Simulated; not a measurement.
# Cost against accuracy in the optics of Ba2PF (model structure), part 2 of 2

Settings are changed, step by step, from a base run on Ba2PF (model structure). The cell was made here by substitution or stacking, whether or not such a phase is known. It was built so: All N replaced by P in the R-3m structure of Ba2NF.

DFT, PBE, plane-wave PAW, default files, scalar-relativistic, independent-particle optical response without local fields.

So far, electronic dielectric constant ε∞, mean over x, y and z (by symmetry where fewer were run): step 3 (spectrum) 7.08.

## Step 7: Line width, 0.5 eV

The broadening is typed; it stands in for lifetimes and for the finite mesh, and it sets peak heights.

This step: DFT, PBE, plane-wave PAW, default files, scalar-relativistic, independent-particle optical response without local fields.

input.yaml

```yaml
crystal:
  lattice:
    - [2.2549562797, 1.3018996151, 6.7984489714]
    - [-2.2549562797, 1.3018996151, 6.7984489714]
    - [0.0, -2.6037992302, 6.7984489714]
  atoms:
    - { symbol: Ba, position: [0.2518833587, 0.2518833587, 0.2518833587] }
    - { symbol: Ba, position: [0.7481166413, 0.7481166413, 0.7481166413] }
    - { symbol: P, position: [0.5, 0.5, 0.5] }
    - { symbol: F, position: [0.0, 0.0, 0.0] }
kpoints:
  mp_grid: { grid: [6, 6, 6] }
scf:
  occupations: { method: fixed }
hamiltonian:
  xc: pbe
  pseudopotentials: { kind: paw }
output:
  optics:
    e_range: [0, 40]
    de: 0.05
    sigma: 0.5
    nscf_kmesh: { grid: [8, 8, 8] }
    bands: auto
```

Command:

```
$ dft run input.yaml --threads 2 --pin off --max-ram 5120MiB --backend cpu --events-out ev --progress --plain --runs-dir out
```

Numbers of over 12 decimals in the logs are rounded to 6 here.

Log:

```text
[...]
Crystal: 4 atoms, lattice volume = 119.750 Å³
Basis set: ecut = 420 eV, 2345 PW (Γ), FFT grids on a1−a3, a2−a3, a3
Bands: 20, of which v1, the nominal top of the filled ones, is band 16 counted from 1 (15 counted from 0)
[...]
k-points: 32 of 216
[...]
SCF 1 converged in 11 iterations: F = -13468.427653 eV  dr2 = 1.78e-12
[...]
SCF converged after 11 iterations
Free energy (F): -13468.427653 eV
[...]
Fermi energy:    6.868841 eV
[...]
(head of the table of spectra)
# eps_inf(xx yy zz) = 7.116999 7.116999 7.257241
# eps_inf_bands = all
# eps_inf_summed_bands(xx yy zz) = 7.099239 7.099239 7.239430
# eps_inf_completed(xx yy zz) = 7.116999 7.116999 7.257241
# k_sum = mesh_cells
# eps2_relative_error = 0.0006
# eps_inf_relative_error = 0.0037
# f_sum_n_eff(xx yy zz) = 27.237015 27.237015 27.253881 of n_electrons = 32.000000
# f_sum_n_eff_momentum_only(xx yy zz) = 25.059355 25.059355 25.005669
# n_bands = 87
# n_bands_set_by = photon_energy
# valid_up_to_ev = 28.113380
# evaluated_top_ev = 61.450000
# all_electron_strengths = true
# band_completion = completed
# lanczos_steps = 8
# wanted_up_to_ev = 25.600000
# change_inside_cells = 0.0002 (estimated)
```

Wall time 2 min (2 threads of Intel Xeon Platinum 8488C (Sapphire Rapids), shared host); peak memory 1.9 GiB.

Read-outs, printed or worked out from the files:

- electronic dielectric constant ε∞, mean over x, y and z (by symmetry where fewer were run): 7.164
- absorption onset, first axis (α over 10⁴ cm⁻¹, or the direct gap if that lies higher): 1.181 eV
- main peak of Im epsilon, first axis: 4.995 eV
- centre of weight of the strongest loss peak in the window: 22.98 eV
- photocurrent from vertical transitions in a film 500 nm thick on a perfect mirror (two passes), AM1.5G, no front reflection, all carriers collected: 40.71 mA/cm²
- least direct gap on the mesh: 1.181 eV
- bands summed: 87
- spectra valid up to: 28.11 eV
- program's estimate of the k-sum error in Im epsilon: 0.06 %
- electrons in the f-sum: 27.24

The Im ε, E ∥ x or y has structure finer than the step of the table below, so its rows give means over 1 eV, whole bins alone (the curve runs from 0 to 26.1 eV). Peaks (eV: height): base run 2.5: 4.85, 5.1: 5.83, 16.6: 2.62; line width, 0.5 eV 5.0: 5.62, 16.7: 2.36.

The runs together, line E ∥ x or y. Table of Im ε, E ∥ x or y by photon energy; means over each step:

```
photon energy (eV)  base run  line width, 0.5 eV
                 1     0.856                1.01
                 2      3.83                3.67
                 3      4.55                4.59
                 4      5.16                5.18
                 5      5.62                5.54
                 6      5.32                5.23
                 7      3.38                3.45
                 8      1.76                1.79
                 9      1.22                1.21
                10     0.974               0.982
                11     0.815               0.858
                12     0.943               0.897
                13     0.632               0.701
                14      1.37                1.32
                15      1.66                1.69
                16      2.03                2.04
                17      2.23                2.19
                18      2.12                2.09
                19      1.78                1.78
                20      1.16                1.19
                21     0.842               0.821
                22     0.369               0.393
                23     0.282               0.290
                24     0.318               0.307
                25     0.220               0.226
```

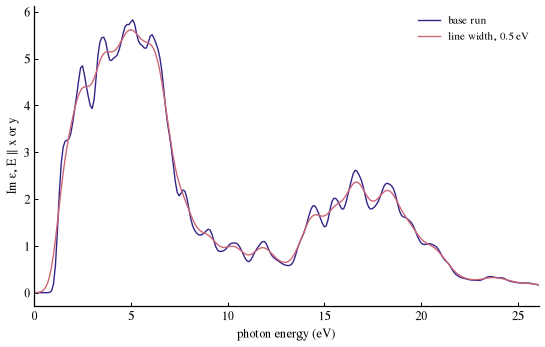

Im ε, E ∥ x or y against photon energy.

ε∞ goes from 7.08 to 7.16, the least direct gap stays at 1.18 eV, the onset stays at 1.18 eV and the main peak goes from 5.08 to 4.99 eV, at about the same cost.

## Step 8: The ladder

Missteps, static runs and runs along another axis are left out of this table.

Times are for 2 threads of Intel Xeon Platinum 8488C (Sapphire Rapids), shared host. Results by setting:

```csv
no.,run,"electronic dielectric constant ε∞, mean over x, y and z (by symmetry where fewer were run)","absorption onset, first axis (α over 10⁴ cm⁻¹, or the direct gap if that lies higher) (eV)","main peak of Im epsilon, first axis (eV)",time,memory (GiB)
1,spectrum,7.076,1.181,5.082,1.9 min,1.9
2,norm-conserving files,7.092,1.182,5.084,6.6 min,3.1
3,functional revpbe,6.758,1.265,5.186,1.9 min,1.9
4,"line width, 0.5 eV",7.164,1.181,4.995,2 min,1.9
```

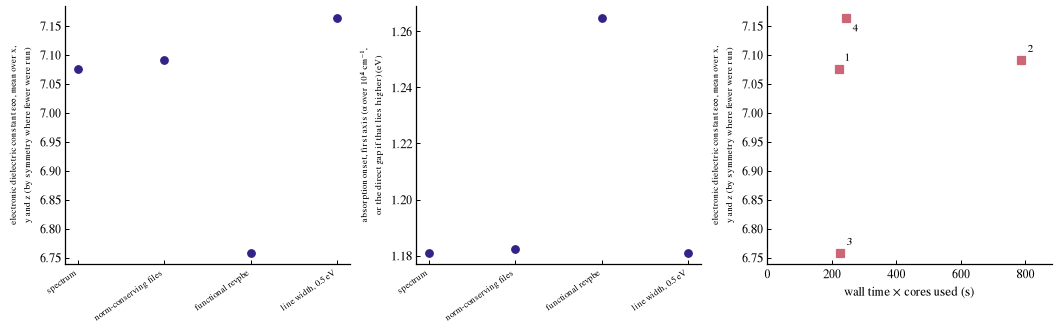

The series as plots; the last panel sets the first result against cost, with the runs numbered as in the table.

## Step 9: Results

```
electronic dielectric constant ε∞, mean over x, y and z (by symmetry where fewer were run) (independent particles)                                  : 7.08
absorption onset, first axis (α over 10⁴ cm⁻¹, or the direct gap if that lies higher)                                                               : 1.18 eV
main peak of Im epsilon, first axis                                                                                                                 : 5.08 eV
centre of weight of the strongest loss peak in the window, first axis                                                                               : 22.9 eV
photocurrent from vertical transitions in a film 500 nm thick on a perfect mirror (two passes), AM1.5G, no front reflection, all carriers collected : 40.7 mA/cm²
```

**Reading.** ε∞, missteps apart, moves most in “functional revpbe” (-4 %) and “line width, 0.5 eV” (+1 %). It changes by under 1 % in “norm-conserving files”. Lines 0.2 eV wide carry a tail of absorption under the direct gap, past the threshold already at 1.09 eV. Across the runs of step 8 the electronic dielectric constant ε∞, mean over x, y and z (by symmetry where fewer were run) runs from 6.76 (functional revpbe) to 7.16 (line width, 0.5 eV), while the wall time spans a factor of 3.5. Excitons and phonon-assisted transitions are missing, and so are local fields; PBE gaps are as a rule too small, which pulls the onset down and ε∞ up. In the base run ε includes the program's bounded estimate of what the bands above those summed add. Spin-orbit coupling is left out although heavy atoms are present.

[Logs are printed without paths, hosts, clocks, repeated set-up lines and the standing remarks that a program may print on its own settings, such as how far it seeks lower states.]

[Hosts, paths, dates, database ids (printed as entryN), source tags and the programs' standing remarks are cut or masked in the printed files.]
